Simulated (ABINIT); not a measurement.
**Run report: Cr2B, single-point calculation (part 1 of 3)**

Cr2B (I4/mcm, 6 atoms in the cell), computed with Kohn-Sham DFT of a periodic cell, PBE, JTH PAW PBE v2.0, spin-polarised (ABINIT 10.8.3).

The structure derives from an entry of the Crystallography Open Database.

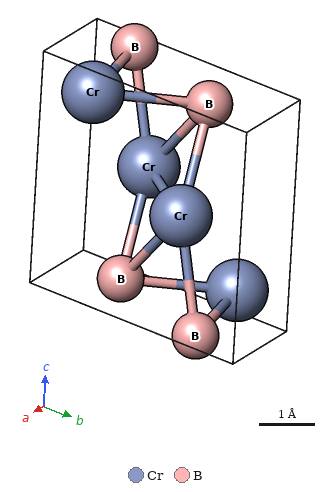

**Figure 1.** The structure (ball-and-stick view of the cell of the calculation, seen slightly off an axis). An atom can appear more than once, as a periodic image.

**Results in brief**

```tsv
quantity	value
outcome	converged
space group (tolerance 0.01 Å)	I4/mcm (140)
electrons treated	62
free energy	−9673.1031 eV
Fermi energy	10.377 eV
gap on the k-point mesh	none (metallic)
net moment of the cell	0.00 μB
pressure	−8.46 GPa
largest force (length of the vector)	0.045 eV/Å
hardware	4 threads of Arm Neoverse V2, 24 GiB of memory available, shared host
wall time	3.7 min (CPU time 15 min)
peak memory	0.84 GiB
```

The cell is under a tension of 8.5 GPa at this level, so it is not at its equilibrium volume.

**Input file**
```
pp_dirpath "./"
pseudos "Cr.GGA_PBE-JTH.xml, B.GGA_PBE-JTH.xml"

acell 8.039463631 8.039463631 8.039463631
rprim
    -0.6093833125     0.6093833125     0.5072513745
     0.6093833125    -0.6093833125     0.5072513745
     0.6093833125     0.6093833125    -0.5072513745
ntypat 2
znucl 24 5
natom 6
typat 1 1 1 1 2 2
xcart
     0.8658950000     1.7266050000     2.1580000000
     1.7266050000    -0.8658950000     2.1580000000
     1.7266050000     0.8658950000     0.0000000000
     0.8658950000     3.4583950000     0.0000000000
     0.0000000000     0.0000000000     3.2370000000
     0.0000000000     0.0000000000     1.0790000000 Angstrom

ecut 23.0
pawecutdg 45.0
pawxcdev 0

kptopt 1
ngkpt 8 8 8
nshiftk 1
shiftk 0.0 0.0 0.0

ixc 11

nband 41
occopt 3
tsmear 0.05 eV

nsppol 2
spinat
     0.0000000000     0.0000000000     5.0000000000
     0.0000000000     0.0000000000     5.0000000000
     0.0000000000     0.0000000000     5.0000000000
     0.0000000000     0.0000000000     5.0000000000
     0.0000000000     0.0000000000     0.0000000000
     0.0000000000     0.0000000000     0.0000000000

nstep 100
tolvrs 1.0e-9

iomode 3
prtwf 0
prteig 0
prtebands 0
enunit 1
prtden 1
prtvha 1
prtvclmb 1
prtpot 1
```

Launch command:
```bash
mpirun --bind-to none -np 4 abinit run.abi > log 2>&1
```

**Output**
```
.Version 10.8.3 of ABINIT
 Symmetries : space group I4/m c m (#140); Bravais tI (body-center tetrag.)
================================================================================
 Values of the parameters that define the memory need of the present run
     intxc =       0    ionmov =       0      iscf =      17    lmnmax =      18
     lnmax =       6     mgfft =      36  mpssoang =       3    mqgrid =    3001
     natom =       6  nloc_mem =       2    nspden =       2   nspinor =       1
    nsppol =       2      nsym =      16    n1xccc =       1    ntypat =       2
    occopt =       3   xclevel =       2
       mpw =        2076          nfft =       46656          nkpt =          59
Pmy_natom=         2
 PAW method is used; the additional fine FFT grid is defined by:
   mgfftf=        50    nfftf =    125000
================================================================================
================================================================================

--------------------------------------------------------------------------------
------------- Echo of variables that govern the present computation ------------
--------------------------------------------------------------------------------
 -outvars: echo values of preprocessed input variables --------
            acell      8.0394636310E+00  8.0394636310E+00  8.0394636310E+00 Bohr
              amu      5.19961000E+01  1.08110000E+01
             ecut      2.30000000E+01 Hartree
           enunit           1
                       outvar_i_n : Printing only first  50 k-points.
              ixc          11
                       outvar_i_n : Printing only first  50 k-points.
         kptrlatt        8    0    0      0    8    0      0    0    8
          kptrlen      6.43157090E+01
            natom           6
            nband          41
            ngfft          36      36      36
          ngfftdg          50      50      50
             nkpt          59
           nspden           2
           nsppol           2
            nstep         100
             nsym          16
           ntypat           2
                       prtocc : prtvol=0, do not print more k-points.
                       1.000000  1.000000  1.000000  1.000000  1.000000  1.000000
                       1.000000  1.000000  1.000000  1.000000  1.000000  1.000000
                       1.000000  1.000000  1.000000  1.000000  1.000000  1.000000
                       1.000000  1.000000  1.000000  1.000000  1.000000  1.000000
                       1.000000  1.000000  1.000000  1.000000  1.000000  1.000000
                       1.000000  0.000000  0.000000  0.000000  0.000000  0.000000
                       0.000000  0.000000  0.000000  0.000000  0.000000
                       1.000000  1.000000  1.000000  1.000000  1.000000  1.000000
                       1.000000  1.000000  1.000000  1.000000  1.000000  1.000000
                       1.000000  1.000000  1.000000  1.000000  1.000000  1.000000
                       1.000000  1.000000  1.000000  1.000000  1.000000  1.000000
                       1.000000  1.000000  1.000000  1.000000  1.000000  1.000000
                       1.000000  0.000000  0.000000  0.000000  0.000000  0.000000
                       0.000000  0.000000  0.000000  0.000000  0.000000
                       1.000000  1.000000  1.000000  1.000000  1.000000  1.000000
                       1.000000  1.000000  1.000000  1.000000  1.000000  1.000000
                       1.000000  1.000000  1.000000  1.000000  1.000000  1.000000
                       1.000000  1.000000  1.000000  1.000000  1.000000  1.000000
                       1.000000  1.000000  1.000000  1.000000  1.000000  1.000000
                       1.000000  0.000000  0.000000  0.000000  0.000000  0.000000
                       0.000000  0.000000  0.000000  0.000000  0.000000
                       1.000000  1.000000  1.000000  1.000000  1.000000  1.000000
                       1.000000  1.000000  1.000000  1.000000  1.000000  1.000000
                       1.000000  1.000000  1.000000  1.000000  1.000000  1.000000
                       1.000000  1.000000  1.000000  1.000000  1.000000  1.000000
                       1.000000  1.000000  1.000000  1.000000  1.000000  1.000000
                       1.000000  0.000000  0.000000  0.000000  0.000000  0.000000
                       0.000000  0.000000  0.000000  0.000000  0.000000
                       1.000000  1.000000  1.000000  1.000000  1.000000  1.000000
                       1.000000  1.000000  1.000000  1.000000  1.000000  1.000000
                       1.000000  1.000000  1.000000  1.000000  1.000000  1.000000
                       1.000000  1.000000  1.000000  1.000000  1.000000  1.000000
                       1.000000  1.000000  1.000000  1.000000  1.000000  1.000000
                       1.000000  0.000000  0.000000  0.000000  0.000000  0.000000
                       0.000000  0.000000  0.000000  0.000000  0.000000
                       1.000000  1.000000  1.000000  1.000000  1.000000  1.000000
                       1.000000  1.000000  1.000000  1.000000  1.000000  1.000000
                       1.000000  1.000000  1.000000  1.000000  1.000000  1.000000
                       1.000000  1.000000  1.000000  1.000000  1.000000  1.000000
                       1.000000  1.000000  1.000000  1.000000  1.000000  1.000000
                       1.000000  0.000000  0.000000  0.000000  0.000000  0.000000
                       0.000000  0.000000  0.000000  0.000000  0.000000
                       1.000000  1.000000  1.000000  1.000000  1.000000  1.000000
                       1.000000  1.000000  1.000000  1.000000  1.000000  1.000000
                       1.000000  1.000000  1.000000  1.000000  1.000000  1.000000
                       1.000000  1.000000  1.000000  1.000000  1.000000  1.000000
                       1.000000  1.000000  1.000000  1.000000  1.000000  1.000000
                       1.000000  0.000000  0.000000  0.000000  0.000000  0.000000
                       0.000000  0.000000  0.000000  0.000000  0.000000
                       1.000000  1.000000  1.000000  1.000000  1.000000  1.000000
                       1.000000  1.000000  1.000000  1.000000  1.000000  1.000000
                       1.000000  1.000000  1.000000  1.000000  1.000000  1.000000
                       1.000000  1.000000  1.000000  1.000000  1.000000  1.000000
                       1.000000  1.000000  1.000000  1.000000  1.000000  1.000000
                       1.000000  0.000000  0.000000  0.000000  0.000000  0.000000
                       0.000000  0.000000  0.000000  0.000000  0.000000
                       1.000000  1.000000  1.000000  1.000000  1.000000  1.000000
                       1.000000  1.000000  1.000000  1.000000  1.000000  1.000000
                       1.000000  1.000000  1.000000  1.000000  1.000000  1.000000
                       1.000000  1.000000  1.000000  1.000000  1.000000  1.000000
                       1.000000  1.000000  1.000000  1.000000  1.000000  1.000000
                       1.000000  0.000000  0.000000  0.000000  0.000000  0.000000
                       0.000000  0.000000  0.000000  0.000000  0.000000
                       1.000000  1.000000  1.000000  1.000000  1.000000  1.000000
                       1.000000  1.000000  1.000000  1.000000  1.000000  1.000000
                       1.000000  1.000000  1.000000  1.000000  1.000000  1.000000
                       1.000000  1.000000  1.000000  1.000000  1.000000  1.000000
                       1.000000  1.000000  1.000000  1.000000  1.000000  1.000000
                       1.000000  0.000000  0.000000  0.000000  0.000000  0.000000
                       0.000000  0.000000  0.000000  0.000000  0.000000
                       1.000000  1.000000  1.000000  1.000000  1.000000  1.000000
                       1.000000  1.000000  1.000000  1.000000  1.000000  1.000000
                       1.000000  1.000000  1.000000  1.000000  1.000000  1.000000
                       1.000000  1.000000  1.000000  1.000000  1.000000  1.000000
                       1.000000  1.000000  1.000000  1.000000  1.000000  1.000000
                       1.000000  0.000000  0.000000  0.000000  0.000000  0.000000
                       0.000000  0.000000  0.000000  0.000000  0.000000
                       1.000000  1.000000  1.000000  1.000000  1.000000  1.000000
                       1.000000  1.000000  1.000000  1.000000  1.000000  1.000000
                       1.000000  1.000000  1.000000  1.000000  1.000000  1.000000
                       1.000000  1.000000  1.000000  1.000000  1.000000  1.000000
                       1.000000  1.000000  1.000000  1.000000  1.000000  1.000000
                       1.000000  0.000000  0.000000  0.000000  0.000000  0.000000
                       0.000000  0.000000  0.000000  0.000000  0.000000
                       1.000000  1.000000  1.000000  1.000000  1.000000  1.000000
                       1.000000  1.000000  1.000000  1.000000  1.000000  1.000000
                       1.000000  1.000000  1.000000  1.000000  1.000000  1.000000
                       1.000000  1.000000  1.000000  1.000000  1.000000  1.000000
                       1.000000  1.000000  1.000000  1.000000  1.000000  1.000000
                       1.000000  0.000000  0.000000  0.000000  0.000000  0.000000
                       0.000000  0.000000  0.000000  0.000000  0.000000
                       1.000000  1.000000  1.000000  1.000000  1.000000  1.000000
                       1.000000  1.000000  1.000000  1.000000  1.000000  1.000000
                       1.000000  1.000000  1.000000  1.000000  1.000000  1.000000
                       1.000000  1.000000  1.000000  1.000000  1.000000  1.000000
                       1.000000  1.000000  1.000000  1.000000  1.000000  1.000000
                       1.000000  0.000000  0.000000  0.000000  0.000000  0.000000
                       0.000000  0.000000  0.000000  0.000000  0.000000
                       1.000000  1.000000  1.000000  1.000000  1.000000  1.000000
                       1.000000  1.000000  1.000000  1.000000  1.000000  1.000000
                       1.000000  1.000000  1.000000  1.000000  1.000000  1.000000
                       1.000000  1.000000  1.000000  1.000000  1.000000  1.000000
                       1.000000  1.000000  1.000000  1.000000  1.000000  1.000000
                       1.000000  0.000000  0.000000  0.000000  0.000000  0.000000
                       0.000000  0.000000  0.000000  0.000000  0.000000
                       1.000000  1.000000  1.000000  1.000000  1.000000  1.000000
                       1.000000  1.000000  1.000000  1.000000  1.000000  1.000000
                       1.000000  1.000000  1.000000  1.000000  1.000000  1.000000
                       1.000000  1.000000  1.000000  1.000000  1.000000  1.000000
                       1.000000  1.000000  1.000000  1.000000  1.000000  1.000000
                       1.000000  0.000000  0.000000  0.000000  0.000000  0.000000
                       0.000000  0.000000  0.000000  0.000000  0.000000
                       1.000000  1.000000  1.000000  1.000000  1.000000  1.000000
                       1.000000  1.000000  1.000000  1.000000  1.000000  1.000000
                       1.000000  1.000000  1.000000  1.000000  1.000000  1.000000
                       1.000000  1.000000  1.000000  1.000000  1.000000  1.000000
                       1.000000  1.000000  1.000000  1.000000  1.000000  1.000000
                       1.000000  0.000000  0.000000  0.000000  0.000000  0.000000
                       0.000000  0.000000  0.000000  0.000000  0.000000
                       1.000000  1.000000  1.000000  1.000000  1.000000  1.000000
                       1.000000  1.000000  1.000000  1.000000  1.000000  1.000000
                       1.000000  1.000000  1.000000  1.000000  1.000000  1.000000
                       1.000000  1.000000  1.000000  1.000000  1.000000  1.000000
                       1.000000  1.000000  1.000000  1.000000  1.000000  1.000000
                       1.000000  0.000000  0.000000  0.000000  0.000000  0.000000
                       0.000000  0.000000  0.000000  0.000000  0.000000
                       1.000000  1.000000  1.000000  1.000000  1.000000  1.000000
                       1.000000  1.000000  1.000000  1.000000  1.000000  1.000000
                       1.000000  1.000000  1.000000  1.000000  1.000000  1.000000
                       1.000000  1.000000  1.000000  1.000000  1.000000  1.000000
                       1.000000  1.000000  1.000000  1.000000  1.000000  1.000000
                       1.000000  0.000000  0.000000  0.000000  0.000000  0.000000
                       0.000000  0.000000  0.000000  0.000000  0.000000
                       1.000000  1.000000  1.000000  1.000000  1.000000  1.000000
                       1.000000  1.000000  1.000000  1.000000  1.000000  1.000000
                       1.000000  1.000000  1.000000  1.000000  1.000000  1.000000
                       1.000000  1.000000  1.000000  1.000000  1.000000  1.000000
                       1.000000  1.000000  1.000000  1.000000  1.000000  1.000000
                       1.000000  0.000000  0.000000  0.000000  0.000000  0.000000
                       0.000000  0.000000  0.000000  0.000000  0.000000
                       1.000000  1.000000  1.000000  1.000000  1.000000  1.000000
                       1.000000  1.000000  1.000000  1.000000  1.000000  1.000000
                       1.000000  1.000000  1.000000  1.000000  1.000000  1.000000
                       1.000000  1.000000  1.000000  1.000000  1.000000  1.000000
                       1.000000  1.000000  1.000000  1.000000  1.000000  1.000000
                       1.000000  0.000000  0.000000  0.000000  0.000000  0.000000
                       0.000000  0.000000  0.000000  0.000000  0.000000
                       1.000000  1.000000  1.000000  1.000000  1.000000  1.000000
                       1.000000  1.000000  1.000000  1.000000  1.000000  1.000000
                       1.000000  1.000000  1.000000  1.000000  1.000000  1.000000
                       1.000000  1.000000  1.000000  1.000000  1.000000  1.000000
                       1.000000  1.000000  1.000000  1.000000  1.000000  1.000000
                       1.000000  0.000000  0.000000  0.000000  0.000000  0.000000
                       0.000000  0.000000  0.000000  0.000000  0.000000
                       1.000000  1.000000  1.000000  1.000000  1.000000  1.000000
                       1.000000  1.000000  1.000000  1.000000  1.000000  1.000000
                       1.000000  1.000000  1.000000  1.000000  1.000000  1.000000
                       1.000000  1.000000  1.000000  1.000000  1.000000  1.000000
                       1.000000  1.000000  1.000000  1.000000  1.000000  1.000000
                       1.000000  0.000000  0.000000  0.000000  0.000000  0.000000
                       0.000000  0.000000  0.000000  0.000000  0.000000
                       1.000000  1.000000  1.000000  1.000000  1.000000  1.000000
                       1.000000  1.000000  1.000000  1.000000  1.000000  1.000000
                       1.000000  1.000000  1.000000  1.000000  1.000000  1.000000
                       1.000000  1.000000  1.000000  1.000000  1.000000  1.000000
                       1.000000  1.000000  1.000000  1.000000  1.000000  1.000000
                       1.000000  0.000000  0.000000  0.000000  0.000000  0.000000
```
